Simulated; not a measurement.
# Al2O3 (Pnnm): band structure, by script

Does Al2O3 (Pnnm) have a gap, and where are its band edges? The task is a band structure, for Al2O3 (Pnnm).

Computed with an electronic-structure code, driven from Python. Level of theory: DFT PBEsol, plane waves, PAW.

## (1) Starting point

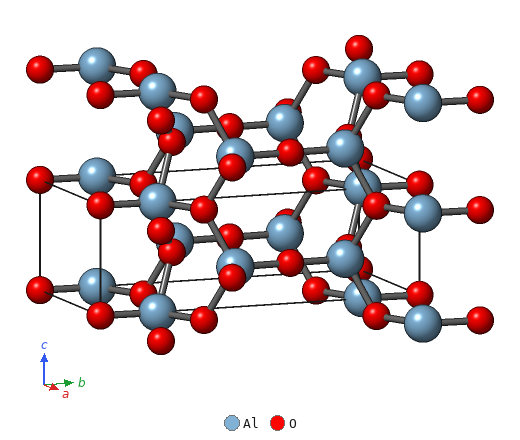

The structure that the script starts from, seen slightly off an axis (aluminium light blue, oxygen red). 2×1×2 cells are drawn. Atoms on cell faces are repeated.

No structure file is read: the coordinates are typed or built in the script.

## (2) The code

File al2o3_bands.py:

```python
# -*- coding: utf-8 -*-
import sys

import dft as az
import matplotlib.pyplot as plt
import numpy as np
from pymatgen.core import Structure
from scipy.ndimage import map_coordinates

params = {
    'cutoff_ev': 450,
    'tolerance': 1e-09,
    'filling': 'fixed',
    'functional': 'pbesol',
    'kmesh': (4, 2, 6),
    'n_empty': 8,
}


def main():
    lattice = az.Lattice.of(
        (4.61378, 0.0, 0.0),
        (0.0, 9.56328, 0.0),
        (0.0, 0.0, 3.11986),
    )
    sites = [
        ('Al', (0.51702, 0.32457, 0.5)),
        ('Al', (0.48297, 0.67543, 0.5)),
        ('Al', (0.01702, 0.17543, 0.0)),
        ('Al', (0.98298, 0.82457, 0.0)),
        ('O', (0.87636, 0.24695, 0.5)),
        ('O', (0.0, 0.0, 0.0)),
        ('O', (0.62364, 0.74695, 0.0)),
        ('O', (0.37637, 0.25305, 0.0)),
        ('O', (0.12363, 0.75305, 0.5)),
        ('O', (0.5, 0.5, 0.5)),
    ]
    cell = az.Crystal(lattice=lattice)
    for symbol, position in sites:
        cell = cell.atom(symbol, position)

    path = [
        ('G', (0.0, 0.0, 0.0)),
        ('X', (0.5, 0.0, 0.0)),
        ('S', (0.5, 0.5, 0.0)),
        ('Y', (0.0, 0.5, 0.0)),
        ('G', (0.0, 0.0, 0.0)),
        ('Z', (0.0, 0.0, 0.5)),
        ('U', (0.5, 0.0, 0.5)),
    ]
    setup = (
        cell.calculation()
        .basis(params['cutoff_ev'])
        .pseudopotentials('paw')
        .scf(tolerance=params['tolerance'])
        .occupations(params['filling'])
        .functional(params['functional'])
        .kpoints(*params['kmesh'], center='gamma')
        .band_structure([point for _, point in path], intervals=6)
        .scf(extra_bands=params['n_empty'])
        .density()
    )
    try:
        outcome = setup.run()
    except az.NonConvergedError as error:
        sys.exit(f'no convergence: {error}')
    except az.RefusalError as error:
        sys.exit(f'input refused: {error}')
    r = outcome.report

    n_atoms = len(r['lattice']['sites'])
    print('F =', round(r['free_energy_ev'], 4), 'eV for', n_atoms, 'atoms')
    print('E(sigma -> 0) =', round(r['energy_sigma0_ev'], 4), 'eV, TS =', round(r['entropy_ts_ev'], 5), 'eV')
    print('closed by', r['closed_by'], 'after', r['n_iterations'], 'iterations')

    final = Structure(outcome.lattice.cell_ang, [s.symbol for s in outcome.lattice.sites], [s.position_frac for s in outcome.lattice.sites])
    rho = outcome.density()
    total = sum(channel.density_e_per_ang3 for channel in rho.channels[:2])
    grid_cell = np.asarray(rho.fft_grid_basis) @ outcome.lattice.cell_ang
    partner = min(final.get_neighbors(final[0], 5.0), key=lambda n: n.nn_distance)
    line = np.linspace(final[0].coords, partner.coords, 9)
    points = (line @ np.linalg.inv(grid_cell)) * rho.dims
    values = map_coordinates(total, points.T, order=3, mode='grid-wrap')
    print(f'from {final[0].specie} to {partner.specie}, {partner.nn_distance:.3f} A')
    for t, value in zip(np.linspace(0, partner.nn_distance, 9), values):
        print(f'{t:7.3f} A  {value:9.4f} e/A^3')

    bands = outcome.band_structure()
    fermi = bands.fermi_energy_ev
    print(f'zero of the bands: {fermi:.3f} eV, the Fermi level found on the SCF mesh')
    reciprocal = 2 * np.pi * np.linalg.inv(outcome.lattice.cell_ang).T
    steps = np.linalg.norm(np.diff(bands.kpoints_frac @ reciprocal, axis=0), axis=1)
    distance = np.concatenate([[0], np.cumsum(steps)])
    fig, ax = plt.subplots(figsize=(5, 4))
    for channel, colour in zip(bands.channels, ('C0', 'C3')):
        ax.plot(distance, channel.eigenvalues_ev - fermi, colour, lw=1)
    ax.set_xticks(distance[::6], [label for label, _ in path])
    ax.set(ylim=(-8, 8), ylabel='E - E_F (eV)', xlim=(0, distance[-1]))
    ax.grid(axis='x')
    fig.savefig('bands.png', dpi=100)
    first = bands.channels[0].eigenvalues_ev - fermi
    near = np.argsort(np.abs(first.mean(axis=0)))[:4]
    for band in sorted(near):
        print(f'band {band + 1}: {first[:, band].min():.3f} to {first[:, band].max():.3f} eV')


if __name__ == '__main__':
    main()
```

## (3) The calls as engine input

The package turns the script's settings into the engine's input:

```yaml
crystal:
  lattice:
    - [4.61378, 0.0, 0.0]
    - [0.0, 9.56328, 0.0]
    - [0.0, 0.0, 3.11986]
  atoms:
    - { symbol: Al, position: [0.51702, 0.32457, 0.5] }
    - { symbol: Al, position: [0.48297, 0.67543, 0.5] }
    - { symbol: Al, position: [0.01702, 0.17543, 0.0] }
    - { symbol: Al, position: [0.98298, 0.82457, 0.0] }
    - { symbol: O, position: [0.87636, 0.24695, 0.5] }
    - { symbol: O, position: [0.0, 0.0, 0.0] }
    - { symbol: O, position: [0.62364, 0.74695, 0.0] }
    - { symbol: O, position: [0.37637, 0.25305, 0.0] }
    - { symbol: O, position: [0.12363, 0.75305, 0.5] }
    - { symbol: O, position: [0.5, 0.5, 0.5] }
basis:
  ecutwfc: 450.0
kpoints:
  mp_grid:
    grid: [4, 2, 6]
    shift: [0.0, 0.0, 0.0]
  band_path:
    path:
      - [0.0, 0.0, 0.0]
      - [0.5, 0.0, 0.0]
      - [0.5, 0.5, 0.0]
      - [0.0, 0.5, 0.0]
      - [0.0, 0.0, 0.0]
      - [0.0, 0.0, 0.5]
      - [0.5, 0.0, 0.5]
    npoints: 6
hamiltonian:
  xc: pbesol
  pseudopotentials:
    kind: paw
scf:
  n_extra_bands: 8
  convergence:
    dr2_threshold: 1.0e-09
  occupations:
    method: fixed
output:
  write_density: true
```

## (4) The run

Launch:

```bash
$ python al2o3_bands.py
```

The log of the run:

```text
DeckWarning: the atoms were moved onto the symmetric positions of the space group found under crystal.symmetry.tolerance 1.0e-5 (fractional; no operation is sought that the atoms, as they stand in a round, miss by more than twice it, and no atom is moved by as much as it), and the run uses the moved positions. Before [...]
F = -5477.0142 eV for 10 atoms
E(sigma -> 0) = -5477.0142 eV, TS = 0.0 eV
closed by deck_thresholds after 9 iterations
from Al to O, 1.680 A
  0.000 A     0.0557 e/A^3
  0.210 A     0.0612 e/A^3
  0.420 A     0.1206 e/A^3
  0.630 A     0.3733 e/A^3
  0.840 A     0.9083 e/A^3
  1.050 A     1.9860 e/A^3
  1.260 A     4.2999 e/A^3
  1.470 A     6.7401 e/A^3
  1.680 A     7.6634 e/A^3
zero of the bands: 2.736 eV, the Fermi level found on the SCF mesh
band 21: -1.224 to -0.729 eV
band 22: -1.224 to -0.517 eV
band 23: -0.799 to -0.022 eV
band 24: -0.715 to 0.000 eV
```

(Warnings from the package without file and line, shortened.)

It took 15 s on 1 thread of Intel Xeon Platinum 8259CL at 2.50GHz (Skylake/Cascade Lake), shared host; peak memory 0.53 GiB.

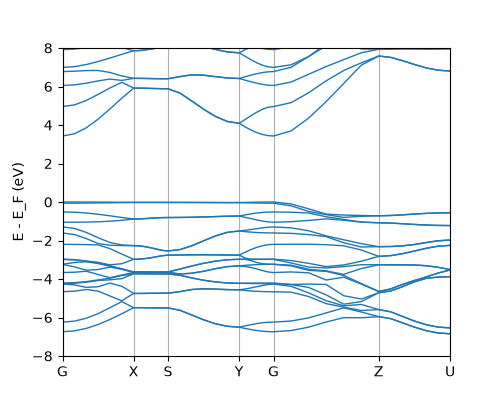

The script's own figure, bands.png.

## (5) The run's own record

From the engine's report, whether the script printed it or not:

```csv
item,value
SCF cycles in all,9
k-points solved,24
plane waves,2997
bands,32
valence electrons,48
free energy (eV),-5477.01416
Fermi level (eV),2.736
"lowest empty less highest filled level on the mesh, by band count (eV)",3.428
```

## (6) Band structure

The run's results hold a band table, bands.tsv.

bands.tsv at the labelled points (eV, zero at the valence-band top; the bands nearest the gap):

```tsv
point	band 21	band 22	band 23	band 24	band 25	band 26	band 27	band 28
Γ	-1.05	-0.52	-0.06	0.00	3.43	4.96	6.05	6.78
X	-0.88	-0.88	-0.02	-0.02	5.92	5.92	6.42	6.42
S	-0.81	-0.81	-0.02	-0.02	5.88	5.88	6.40	6.40
Y	-0.73	-0.73	-0.03	-0.03	4.09	4.09	6.42	6.42
Γ	-1.05	-0.52	-0.06	0.00	3.43	4.96	6.05	6.78
Z	-1.08	-1.08	-0.72	-0.72	7.58	7.58	7.93	7.93
U	-1.22	-1.22	-0.56	-0.56	6.80	6.80	7.96	7.96
```

Highest filled and lowest empty level along the path:

```
distance (1/Å)  highest filled (eV)  lowest empty (eV)
          0.00                 0.00               3.43
          0.45                -0.01               4.83
          0.79                -0.02               5.91
          1.01                -0.02               5.88
          1.46                -0.03               4.44
          1.80                -0.02               3.75
          2.02                 0.00               3.43
          2.69                -0.68               6.16
          3.25                -0.67               7.34
          3.71                -0.56               6.80
```

## (7) What came out

| quantity | value |
| --- | --- |
| free energy | -5477.0142 eV (-547.7014 eV/atom) |
| gap on the path | 3.43 eV, direct |
| valence top / conduction bottom | at Γ / at Γ |

What this shows: The path gives a gap of 3.43 eV, direct (valence top at Γ, conduction bottom at Γ); points off the path could narrow it. Semilocal functionals usually give gaps below the measured ones. Reading the output:
- Under fixed occupations the level called the Fermi level is the highest filled one on the SCF mesh; off the mesh a filled band can lie a little above it.
- The fields are valence quantities on the plane-wave grid; their values near the nuclei depend on the potentials.
- The structure comes from a database of computed cells and needn't be a stable or known phase.
- Levels are Kohn-Sham eigenvalues on this mesh.
